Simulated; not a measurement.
# Cerium, fcc: r²SCAN0 after r²SCAN, part 2 of 2

Aim: see what exact exchange does to the levels, and what it costs. Spin polarisation is left out. The cell comes from an earlier r²SCAN relaxation. Exact exchange is dear, so the k-mesh is coarse, and r²SCAN is run on the same mesh for comparison.

Plane waves with PAW, scalar-relativistic. The steps go on from the part before.

### Step 3. r²SCAN0, coarse mesh

The run with r²SCAN0.

input.yaml

```yaml
crystal:
  lattice:
    - [0.0, 2.3390385121, 2.3390385121]
    - [2.3390385121, 0.0, 2.3390385121]
    - [2.3390385121, 2.3390385121, 0.0]
  atoms:
    - { symbol: Ce, position: [0.0, 0.0, 0.0] }
hamiltonian:
  xc: r2scan0
  pseudopotentials:
    kind: paw
    paw:
      Ce: "pseudopotentials/Ce.paw"
basis:
  ecutwfc: 500
  fft_grid_basis: typed
kpoints:
  mp_grid: { grid: [6, 6, 6], shift: [0, 0, 0] }
magnetization:
  spin_polarized: false
scf:
  occupations: { method: fermi_dirac, width: 0.1 }
```

The log of the run:

```text
Warning: RAYON_NUM_THREADS=4 ignored (pool sized by the plan → 4); use --threads N
band count auto-derived: 16 (N_el = 12.0; filled up to band 6; 10 by the electrons, moments and atoms)
Engine: dft, x86_64-unknown-linux-gnu
Pseudopotentials: kind: paw
Pseudopotential: Ce, paw, valence charge 12, recommended cutoff 500 eV (meta_gga), <dir>
Functional definition: r2SCAN0
  parameter a = 0.25
  parameter k0 = 0.174
  parameter k1 = 0.065
  parameter a1 = 4.9479
  exchange = (1 - a)*r2scan_x(k0 = k0, k1 = k1, a1 = a1) + a*exact_x
  correlation = r2scan_c
Crystal: 1 atoms, lattice volume = 25.594 Å³
Basis set: ecut = 500 eV, 645 PW (Γ), exchange–correlation on 100×100×100 points (64 copies of the dense FFT grid, shifted against one another)
Bands: 16, of which v1, the nominal top of the filled ones, is band 6 counted from 1 (5 counted from 0)
Symmetry: 48 space group operations
Space group: Fm-3m (ITA 225), of the structure as read, at distance tolerance 2.9e-5 Å
k-points: 16 of 216
Non-local potential: Ce, projectors of the file, l = 0: 3, l = 1: 2, l = 2: 2, l = 3: 3
PAW form: soft (Blöchl's): semilocal exchange-correlation on the pseudo side does not see the compensation charge
PAW frozen core: Ce, regenerated for the run's functional, and the local potential with it (the file was generated under x = pbe(κ = 0.804, μ = 0.2195149727645171), c = pbe(β = 0.06672455060314922))
PAW one-centre angular grid: Ce, 2702 points (default); XC on 160 Gauss nodes
Initial density: superposition of atomic densities (chi_scale 0.1, normalization cell)
Initial wavefunctions: pseudopotential atomic-orbital guess
Functional: x = r2scan, c = r2scan; τ floored in thin density (d = 2e-4 eV/Å³), warm-up for x = 0.75 r2scan + 0.25 exact, c = r2scan; τ floored in thin density (d = 2e-4 eV/Å³)
iter 1 solved again at ethr=9.81e-2 eV; its pass at ethr=1.00e-1 eV (dr2=1.18e1 eV) is discarded
SCF iter   1: F=—  HF=-6593.694554 eV  |F-HF|=—  |Δ(HF+E_count)|=         —  Δρ=2.68e-1  dr2=1.18e1  dr2_τ=8.98e-2  ethr=9.81e-2  ⟨swp⟩=2.0  Hψ=1275  notcnv=0
preconditioner: auto → none  [metal: Δε(μ)=0.323 eV  Ē_g=16.470 eV  σ=0.100 eV  W_gap=0.47  n_scr=8 (ndim 8)  ℏωp=23.2 eV  f_vac=0.003  D(μ)=0.81/eV (n_scr^D=8)  sad-step TF]
iter 2 solved again at ethr=9.41e-3 eV; its pass at ethr=9.81e-2 eV (dr2=1.13e0 eV) is discarded
SCF iter   2: F=—  HF=-6589.535676 eV  |F-HF|=—  |Δ(HF+E_count)|=    4.16e0  Δρ=9.71e-2  dr2=1.12e0  dr2_τ=2.30e-1  ethr=9.41e-3  ⟨swp⟩=2.4  Hψ=1174  notcnv=0
SCF iter   3: F=—  HF=-6590.097530 eV  |F-HF|=—  |Δ(HF+E_count)|=   5.62e-1  Δρ=1.33e-1  dr2=3.89e0  dr2_τ=1.51e-2  ethr=9.32e-3  ⟨swp⟩=3.6  Hψ=685  notcnv=0  recentre
SCF iter   4: F=—  HF=-6591.864904 eV  |F-HF|=—  |Δ(HF+E_count)|=    1.77e0  Δρ=1.80e-1  dr2=6.83e0  dr2_τ=3.64e-2  ethr=9.32e-3  ⟨swp⟩=4.7  Hψ=912  notcnv=0
SCF iter   5: F=—  HF=-6590.215047 eV  |F-HF|=—  |Δ(HF+E_count)|=    1.65e0  Δρ=9.53e-2  dr2=2.00e0  dr2_τ=2.37e-3  ethr=9.32e-3  ⟨swp⟩=4.2  Hψ=724  notcnv=0
SCF iter   6: F=—  HF=-6589.774936 eV  |F-HF|=—  |Δ(HF+E_count)|=   4.40e-1  Δρ=1.08e-2  dr2=2.57e-2  dr2_τ=2.54e-4  ethr=9.32e-3  ⟨swp⟩=4.0  Hψ=669  notcnv=0
SCF iter   7: F=—  HF=-6589.776869 eV  |F-HF|=—  |Δ(HF+E_count)|=   1.93e-3  Δρ=9.04e-3  dr2=1.68e-2  dr2_τ=6.86e-5  ethr=2.14e-4  ⟨swp⟩=2.8  Hψ=519  notcnv=0
SCF iter   8: F=—  HF=-6589.774176 eV  |F-HF|=—  |Δ(HF+E_count)|=   2.69e-3  Δρ=1.28e-3  dr2=3.68e-4  dr2_τ=6.05e-6  ethr=1.40e-4  ⟨swp⟩=2.0  Hψ=489  notcnv=0
SCF iter   9: F=—  HF=-6589.774179 eV  |F-HF|=—  |Δ(HF+E_count)|=   2.35e-6  Δρ=8.95e-5  dr2=1.36e-6  dr2_τ=1.15e-7  ethr=3.07e-6  ⟨swp⟩=4.4  Hψ=604  notcnv=0
SCF iter  10: F=—  HF=-6589.774180 eV  |F-HF|=—  |Δ(HF+E_count)|=   1.70e-6  Δρ=1.13e-4  dr2=2.87e-6  dr2_τ=1.84e-8  ethr=1.13e-8  ⟨swp⟩=4.6  Hψ=661  notcnv=0
SCF iter  11: F=—  HF=-6589.774180 eV  |F-HF|=—  |Δ(HF+E_count)|=   3.61e-7  Δρ=6.55e-5  dr2=9.50e-7  dr2_τ=1.03e-9  ethr=1.13e-8  ⟨swp⟩=4.1  Hψ=626  notcnv=0
SCF iter  12: F=—  HF=-6589.774180 eV  |F-HF|=—  |Δ(HF+E_count)|=   1.58e-7  Δρ=9.15e-6  dr2=1.99e-8  dr2_τ=2.11e-9  ethr=7.91e-9  ⟨swp⟩=2.0  Hψ=426  notcnv=0
SCF iter  13: F=-6589.774180 eV  HF=-6589.774180 eV  |F-HF|=2.09e-11  |Δ(HF+E_count)|=   4.94e-9  Δρ=5.77e-7  dr2=3.34e-11  dr2_τ=2.91e-11  ethr=1.66e-10  ⟨swp⟩=4.4  Hψ=601  notcnv=0
SCF 1 converged in 13 iterations: F = -6589.774180 eV  dr2 = 3.34e-11
Initial density: handed on by an earlier stage of this run
Initial wavefunctions: those handed on with the density
Functional: x = 0.75 r2scan + 0.25 exact, c = r2scan; τ floored in thin density (d = 2e-4 eV/Å³)
Frozen-core exchange: fock
iter 1 solved again at ethr=9.85e-3 eV; its pass at ethr=1.00e-1 eV (dr2=1.18e0 eV) is discarded
SCF iter   1: F=—  HF=-6588.184722 eV  |F-HF|=—  |Δ(HF+E_count)|=         —  Δρ=7.39e-2  dr2=1.29e0  dr2_τ=1.44e-3  ethr=9.85e-3  ⟨swp⟩=3.6  Hψ=1068  notcnv=0
preconditioner: auto → none  [metal: Δε(μ)=0.147 eV  Ē_g=16.556 eV  σ=0.100 eV  W_gap=0.33  n_scr=8 (ndim 8)  ℏωp=23.2 eV  f_vac=0.006  D(μ)=1.12/eV (n_scr^D=14)]
SCF iter   2: F=—  HF=-6588.034283 eV  |F-HF|=—  |Δ(HF+E_count)|=   1.50e-1  Δρ=5.84e-2  dr2=8.71e-1  dr2_τ=3.65e-2  ethr=9.85e-3  ⟨swp⟩=4.1  Hψ=783  notcnv=0
SCF iter   3: F=—  HF=-6587.848642 eV  |F-HF|=—  |Δ(HF+E_count)|=   1.86e-1  Δρ=6.69e-3  dr2=1.85e-2  dr2_τ=5.74e-4  ethr=7.14e-3  ⟨swp⟩=2.9  Hψ=538  notcnv=0
SCF iter   4: F=—  HF=-6587.853504 eV  |F-HF|=—  |Δ(HF+E_count)|=   4.86e-3  Δρ=5.99e-3  dr2=1.62e-2  dr2_τ=3.45e-5  ethr=4.30e-5  ⟨swp⟩=4.1  Hψ=793  notcnv=0
SCF iter   5: F=—  HF=-6587.851575 eV  |F-HF|=—  |Δ(HF+E_count)|=   1.93e-3  Δρ=2.01e-3  dr2=1.06e-2  dr2_τ=3.24e-6  ethr=4.30e-5  ⟨swp⟩=2.8  Hψ=507  notcnv=0
SCF iter   6: F=—  HF=-6587.851369 eV  |F-HF|=—  |Δ(HF+E_count)|=   2.06e-4  Δρ=1.57e-4  dr2=5.98e-6  dr2_τ=5.70e-7  ethr=7.09e-6  ⟨swp⟩=3.8  Hψ=586  notcnv=0
SCF iter   7: F=-6587.851368 eV  HF=-6587.851368 eV  |F-HF|=2.42e-8  |Δ(HF+E_count)|=   6.36e-7  Δρ=2.14e-5  dr2=4.76e-8  dr2_τ=2.40e-8  ethr=4.99e-8  ⟨swp⟩=3.6  Hψ=548  notcnv=0
SCF 2 converged in 7 iterations: F = -6587.851368 eV  dr2 = 4.76e-8
hybrid outer 1: dexx = +3.495e-2 eV, tail = 3.47e-2 eV
Frozen-core exchange: fock
SCF iter   1: F=—  HF=-6587.896952 eV  |F-HF|=—  |Δ(HF+E_count)|=         —  Δρ=8.43e-3  dr2=1.65e-2  dr2_τ=1.49e-4  ethr=1.44e-3  ⟨swp⟩=2.0  Hψ=512  notcnv=0
preconditioner: auto → none  [insulator: Δε(μ)=0.362 eV  Ē_g=16.083 eV  σ=0.100 eV  W_gap=0.67  n_scr=8 (ndim 8)  ℏωp=23.2 eV  f_vac=0.006  D(μ)=0.51/eV (n_scr^D=0)]
iter 2 solved again at ethr=1.39e-6 eV; its pass at ethr=1.22e-4 eV (dr2=1.66e-4 eV) is discarded
SCF iter   2: F=—  HF=-6587.893378 eV  |F-HF|=—  |Δ(HF+E_count)|=   3.57e-3  Δρ=9.13e-4  dr2=6.97e-4  dr2_τ=1.59e-6  ethr=1.39e-6  ⟨swp⟩=3.2  Hψ=987  notcnv=0
SCF iter   3: F=—  HF=-6587.893326 eV  |F-HF|=—  |Δ(HF+E_count)|=   5.17e-5  Δρ=3.39e-4  dr2=6.33e-4  dr2_τ=2.51e-7  ethr=1.39e-6  ⟨swp⟩=3.2  Hψ=412  notcnv=0
SCF iter   4: F=-6587.895054 eV  HF=-6587.895564 eV  |F-HF|=5.10e-4  |Δ(HF+E_count)|=   2.24e-3  Δρ=1.70e-3  dr2=6.88e-4  dr2_τ=6.33e-6  ethr=1.85e-7  ⟨swp⟩=4.3  Hψ=658  notcnv=0
SCF 3 stopped early in 4 iterations: F = -6587.895054 eV  dr2 = 6.88e-4
hybrid outer 2: dexx = +3.008e-3 eV, tail = 1.81e-3 eV, Δε = 1.70e-1 eV (about 5.09e-2 eV left of the loop's levels)
Frozen-core exchange: fock
SCF iter   1: F=—  HF=-6587.895556 eV  |F-HF|=—  |Δ(HF+E_count)|=         —  Δρ=1.00e-3  dr2=2.36e-4  dr2_τ=1.54e-6  ethr=7.54e-5  ⟨swp⟩=2.0  Hψ=512  notcnv=0
preconditioner: auto → none  [insulator: Δε(μ)=0.467 eV  Ē_g=16.032 eV  σ=0.100 eV  W_gap=0.80  n_scr=8 (ndim 8)  ℏωp=23.2 eV  f_vac=0.006  D(μ)=0.34/eV (n_scr^D=0)]
iter 2 solved again at ethr=8.00e-8 eV; its pass at ethr=1.84e-6 eV (dr2=9.60e-6 eV) is discarded
SCF iter   2: F=—  HF=-6587.895507 eV  |F-HF|=—  |Δ(HF+E_count)|=   4.86e-5  Δρ=1.66e-4  dr2=2.04e-5  dr2_τ=5.92e-8  ethr=8.00e-8  ⟨swp⟩=3.8  Hψ=911  notcnv=0
eigensolver tolerance schedule: the retry pair's looser diagonalisation over-reported the residual by 0.50 of it (diagonalisation noise at 0.54 of the residual, at the tolerance the schedule requests for it); recorded, not acted on — ethr = c·dr2/N_el stays at c = 1.0e-1
SCF iter   3: F=—  HF=-6587.895505 eV  |F-HF|=—  |Δ(HF+E_count)|=   1.90e-6  Δρ=1.92e-5  dr2=1.54e-5  dr2_τ=7.46e-9  ethr=5.32e-8  ⟨swp⟩=3.0  Hψ=384  notcnv=0
SCF iter   4: F=—  HF=-6587.895628 eV  |F-HF|=—  |Δ(HF+E_count)|=   1.23e-4  Δρ=1.89e-4  dr2=1.18e-5  dr2_τ=2.32e-7  ethr=3.09e-10  ⟨swp⟩=5.1  Hψ=958  notcnv=0
SCF iter   5: F=—  HF=-6587.895626 eV  |F-HF|=—  |Δ(HF+E_count)|=   2.26e-6  Δρ=2.33e-5  dr2=2.28e-6  dr2_τ=7.68e-10  ethr=3.09e-10  ⟨swp⟩=4.6  Hψ=815  notcnv=0
SCF iter   6: F=—  HF=-6587.895634 eV  |F-HF|=—  |Δ(HF+E_count)|=   8.18e-6  Δρ=6.35e-5  dr2=1.05e-6  dr2_τ=1.51e-8  ethr=3.09e-10  ⟨swp⟩=4.2  Hψ=577  notcnv=0
SCF iter   7: F=—  HF=-6587.895634 eV  |F-HF|=—  |Δ(HF+E_count)|=   2.98e-7  Δρ=1.18e-5  dr2=1.86e-7  dr2_τ=3.99e-10  ethr=3.09e-10  ⟨swp⟩=4.3  Hψ=663  notcnv=0
SCF iter   8: F=—  HF=-6587.895634 eV  |F-HF|=—  |Δ(HF+E_count)|=   8.27e-9  Δρ=9.96e-7  dr2=1.42e-7  dr2_τ=1.21e-11  ethr=2.28e-10  ⟨swp⟩=3.1  Hψ=417  notcnv=0
Mixer restart at iter 8: flushing history
SCF iter   9: F=-6587.895634 eV  HF=-6587.895634 eV  |F-HF|=6.32e-8  |Δ(HF+E_count)|=   3.91e-7  Δρ=1.66e-5  dr2=9.71e-8  dr2_τ=8.56e-10  ethr=2.80e-12  ⟨swp⟩=5.0  Hψ=826  notcnv=0
SCF 4 converged in 9 iterations: F = -6587.895634 eV  dr2 = 9.71e-8
hybrid outer 3: dexx = +7.815e-5 eV, tail = 3.70e-7 eV, Δε = 4.84e-2 eV (about 1.43e-3 eV left of the loop's levels)
Frozen-core exchange: fock
iter 1 solved again at ethr=1.28e-7 eV; its pass at ethr=1.00e-1 eV (dr2=1.54e-5 eV) is discarded
SCF iter   1: F=—  HF=-6587.895506 eV  |F-HF|=—  |Δ(HF+E_count)|=         —  Δρ=2.70e-4  dr2=4.28e-5  dr2_τ=4.03e-8  ethr=1.28e-7  ⟨swp⟩=2.0  Hψ=768  notcnv=0
preconditioner: auto → none  [insulator: Δε(μ)=0.455 eV  Ē_g=16.028 eV  σ=0.100 eV  W_gap=0.77  n_scr=8 (ndim 8)  ℏωp=23.2 eV  f_vac=0.006  D(μ)=0.33/eV (n_scr^D=0)]
SCF iter   2: F=—  HF=-6587.895613 eV  |F-HF|=—  |Δ(HF+E_count)|=   1.06e-4  Δρ=2.41e-4  dr2=2.32e-5  dr2_τ=4.87e-7  ethr=1.28e-7  ⟨swp⟩=3.8  Hψ=442  notcnv=0
iter 3 solved again at ethr=2.42e-9 eV; its pass at ethr=1.18e-7 eV (dr2=2.90e-7 eV) is discarded
SCF iter   3: F=—  HF=-6587.895627 eV  |F-HF|=—  |Δ(HF+E_count)|=   1.47e-5  Δρ=3.25e-5  dr2=1.47e-6  dr2_τ=1.43e-7  ethr=2.42e-9  ⟨swp⟩=3.9  Hψ=934  notcnv=0
eigensolver tolerance schedule: the retry pair's looser diagonalisation over-reported the residual by 0.76 of it (diagonalisation noise at 0.78 of the residual, at the tolerance the schedule requests for it); recorded, not acted on — ethr = c·dr2/N_el stays at c = 1.0e-1
SCF iter   4: F=—  HF=-6587.895631 eV  |F-HF|=—  |Δ(HF+E_count)|=   3.60e-6  Δρ=4.95e-5  dr2=7.03e-7  dr2_τ=2.22e-8  ethr=1.38e-9  ⟨swp⟩=4.2  Hψ=614  notcnv=0
SCF iter   5: F=-6587.895631 eV  HF=-6587.895631 eV  |F-HF|=1.23e-8  |Δ(HF+E_count)|=   1.65e-7  Δρ=9.78e-6  dr2=2.00e-8  dr2_τ=1.70e-10  ethr=1.38e-9  ⟨swp⟩=3.8  Hψ=499  notcnv=0
SCF 5 converged in 5 iterations: F = -6587.895631 eV  dr2 = 2.00e-8
hybrid outer 1: dexx = +2.112e-4 eV, tail = 1.85e-7 eV
Frozen-core exchange: fock
SCF iter   1: F=—  HF=-6587.895635 eV  |F-HF|=—  |Δ(HF+E_count)|=         —  Δρ=1.64e-5  dr2=6.17e-8  dr2_τ=2.23e-10  ethr=8.33e-9  ⟨swp⟩=2.2  Hψ=516  notcnv=0
preconditioner: auto → none  [insulator: Δε(μ)=0.495 eV  Ē_g=16.028 eV  σ=0.100 eV  W_gap=0.82  n_scr=8 (ndim 8)  ℏωp=23.2 eV  f_vac=0.006  D(μ)=0.32/eV (n_scr^D=0)]
SCF iter   2: F=-6587.895635 eV  HF=-6587.895635 eV  |F-HF|=7.13e-9  |Δ(HF+E_count)|=   1.64e-8  Δρ=5.71e-6  dr2=1.11e-8  dr2_τ=1.97e-9  ethr=4.22e-10  ⟨swp⟩=3.7  Hψ=431  notcnv=0
SCF 6 converged in 2 iterations: F = -6587.895635 eV  dr2 = 1.11e-8
hybrid outer 2: dexx = +3.825e-8 eV, tail = 2.95e-8 eV, Δε = 1.12e-3 eV (about 5.15e-4 eV left of the loop's levels)
exact exchange: an outer loop of this run ended on a state whose frontier levels can be filled otherwise, and a further loop was made from that state with electrons moved between them. It converged no lower than the two loops' stops tell apart, in 7 SCF iterations, so its state is not used
Frozen-core exchange: fock
iter 1 solved again at ethr=1.37e-7 eV; its pass at ethr=1.00e-1 eV (dr2=1.64e-5 eV) is discarded
SCF iter   1: F=—  HF=-6587.895325 eV  |F-HF|=—  |Δ(HF+E_count)|=         —  Δρ=2.85e-4  dr2=8.55e-5  dr2_τ=4.33e-8  ethr=1.37e-7  ⟨swp⟩=2.1  Hψ=769  notcnv=0
preconditioner: auto → none  [insulator: Δε(μ)=0.549 eV  Ē_g=16.027 eV  σ=0.100 eV  W_gap=0.87  n_scr=8 (ndim 8)  ℏωp=23.2 eV  f_vac=0.006  D(μ)=0.30/eV (n_scr^D=0)]
SCF iter   2: F=—  HF=-6587.895588 eV  |F-HF|=—  |Δ(HF+E_count)|=   2.63e-4  Δρ=2.70e-4  dr2=3.21e-5  dr2_τ=4.93e-7  ethr=1.37e-7  ⟨swp⟩=3.7  Hψ=430  notcnv=0
iter 3 solved again at ethr=2.00e-9 eV; its pass at ethr=1.37e-7 eV (dr2=2.40e-7 eV) is discarded
SCF iter   3: F=—  HF=-6587.895621 eV  |F-HF|=—  |Δ(HF+E_count)|=   3.28e-5  Δρ=3.67e-5  dr2=2.20e-6  dr2_τ=3.14e-7  ethr=2.00e-9  ⟨swp⟩=3.8  Hψ=920  notcnv=0
eigensolver tolerance schedule calibrated: the retry pair's looser diagonalisation under-reported the residual by θ = 0.31 (0.17/decade); ethr = c·dr2/N_el runs at the constant in force after the calibration composes with the one it found (an armed cap, an earlier calibration), c = 3.5e-2
SCF iter   4: F=—  HF=-6587.895625 eV  |F-HF|=—  |Δ(HF+E_count)|=   4.12e-6  Δρ=5.61e-5  dr2=1.08e-6  dr2_τ=1.11e-8  ethr=1.01e-9  ⟨swp⟩=4.0  Hψ=499  notcnv=0
SCF iter   5: F=-6587.895625 eV  HF=-6587.895625 eV  |F-HF|=3.99e-9  |Δ(HF+E_count)|=   5.27e-7  Δρ=7.54e-6  dr2=4.27e-8  dr2_τ=4.47e-10  ethr=1.01e-9  ⟨swp⟩=3.8  Hψ=461  notcnv=0
SCF 7 converged in 5 iterations: F = -6587.895625 eV  dr2 = 4.27e-8
hybrid outer 1: dexx = +4.878e-4 eV, tail = 3.96e-7 eV
Frozen-core exchange: fock
SCF iter   1: F=—  HF=-6587.895635 eV  |F-HF|=—  |Δ(HF+E_count)|=         —  Δρ=1.77e-5  dr2=9.62e-8  dr2_τ=9.19e-10  ethr=1.65e-8  ⟨swp⟩=2.4  Hψ=521  notcnv=0
preconditioner: auto → none  [insulator: Δε(μ)=0.497 eV  Ē_g=16.028 eV  σ=0.100 eV  W_gap=0.82  n_scr=8 (ndim 8)  ℏωp=23.2 eV  f_vac=0.006  D(μ)=0.31/eV (n_scr^D=0)]
iter 2 solved again at ethr=2.28e-11 eV; its pass at ethr=4.51e-10 eV (dr2=2.74e-9 eV) is discarded
SCF iter   2: F=-6587.895635 eV  HF=-6587.895635 eV  |F-HF|=1.89e-9  |Δ(HF+E_count)|=   9.85e-8  Δρ=4.91e-6  dr2=9.96e-9  dr2_τ=3.40e-9  ethr=2.28e-11  ⟨swp⟩=3.6  Hψ=940  notcnv=0
eigensolver tolerance schedule calibrated: the retry pair's looser diagonalisation under-reported the residual by θ = 0.20 (0.16/decade); ethr = c·dr2/N_el runs at the constant in force after the calibration composes with the one it found (an armed cap, an earlier calibration), c = 4.0e-2
SCF 8 converged in 2 iterations: F = -6587.895635 eV  dr2 = 9.96e-9
hybrid outer 2: dexx = +1.581e-7 eV, tail = 3.48e-8 eV, Δε = 2.46e-3 eV (about 7.30e-4 eV left of the loop's levels)
exact exchange: an outer loop of this run ended on a state whose frontier levels can be filled otherwise, and a further loop was made from that state with electrons moved between them. It converged no lower than the two loops' stops tell apart, in 7 SCF iterations, so its state is not used
hybrid SCF converged: 3 outer / 20 inner (+13 warm-up), last move |dexx| = 7.81e-5 eV, tail = 3.70e-7 eV
Stability not checked: this state was not tested for a lower state beside it, because the functional holds exact exchange (a hybrid, or Hartree-Fock), whose exchange loop this test does not read (fock_operator; see scf.lower_state_search)
Free energy (F): -6587.895635 eV
Frozen-core exchange: fock
Harris-Foulkes:  -6587.895635 eV  (|F-HF|=6.32e-8)
Internal energy: -6587.882411 eV  (E = F + TS)
E sigma→0 (E₀):  -6587.889023 eV
Entropy (-TS):   -0.013223 eV (-13.223 meV/atom)
Fermi energy:    17.535632 eV
--- Per-component energies (eV) ---
  E_band       = -1.557187
  E_kinetic    = 384.547563
  E_local      = -274.703626  (includes V_loc(G=0)·N_el)
  E_nonlocal   = -62.210856
  E_hartree    = 93.552701
  E_xc         = -174.313488
  E_vxc        = -217.694102  (∫ρ·V_xc dr)
  E_exx        = -29.052253  (= α·E_x^exact, valence–valence)
  E_paw        = -5509.556655  (= ΣΔE_a)
  E_vpaw       = 29.258381  (= ΣTr[D̂ρ^β])
  E_aug_tail   = 0.000000  (compensation charges beyond the density's cutoff)
  E_vtau       = 10.241406  (kinetic-family band-sum trace: ∫τ·v_τ [+ j·A + Jᵃ·Aᵃ] dr)
  E_ewald      = -1016.115798
  E_core_change = -0.030000  (= ΣΔE_core)
  E_smearing   = -0.013223  (= −TS)
  E_closure    = -0.000000  (closes the sum)
  Σ components = -6587.895635   (vs F -6587.895635, Δ=-1.82e-12)
--- Band table (eV; the first three rows and the last of 16) ---
  k-point 0: bands = ["-22.5257", "-1.8154", "-1.8154", "-1.8154", "13.3235", "16.5127", "18.6794", "18.6794", "18.6794"]
  k-point 1: bands = ["-22.3688", "-2.7852", "-1.9191", "-1.9191", "14.5043", "16.2528", "18.3411", "18.6894", "18.6894"]
  k-point 2: bands = ["-22.0380", "-4.4500", "-2.1196", "-2.1196", "14.3629", "17.3514", "18.4157", "18.8006", "18.8006"]
  k-point 15: bands = ["-21.6382", "-4.5073", "-3.5460", "-3.0885", "14.3256", "15.4852", "18.7096", "18.9463", "19.1477"]
  guard bands above this table: 7 of the run's 16 bands. The solve was not asked for them (output.publish_guard_bands: true or output.eigenvalues: true publishes all)
```

Run time: 19 s. Hardware: 4 threads of an x86-64 CPU, shared host; peak memory 1.1 GiB.

### Step 4. Side by side

```csv
functional,gap on the mesh,Fermi energy (eV),SCF cycles,exchange loops,CPU time
r²SCAN,none (levels filled in part),17.144,12,-,5.8 s
r²SCAN0,none (levels filled in part),17.536,33,3,61 s
```

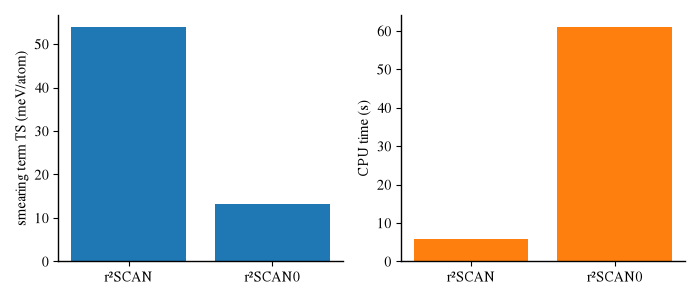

Smearing term and CPU time by functional.

### Step 5. Outcome

The summary covers parts 1 to 2.

| quantity | value |
| --- | --- |
| r²SCAN: gap | none (levels filled in part) |
| r²SCAN0: gap | none (levels filled in part) |
| r²SCAN0: SCF cycles, exchange loops | 33, 3 |
| r²SCAN0: CPU time over that of r²SCAN | 11 |

**Reading.** Neither r²SCAN nor r²SCAN0 shows a clean gap on this mesh. r²SCAN0 cost 11 times the CPU time of r²SCAN. The exchange operator of r²SCAN0 was renewed in 3 outer loops. The cell taken over is 26 % smaller than the measured one (34.37 Å³/atom, COD), which weighs on all values here. Absolute energies differ from functional to functional, by eV per atom at times, and say nothing by themselves. The f occupation was not searched in full, so a lower state may exist.
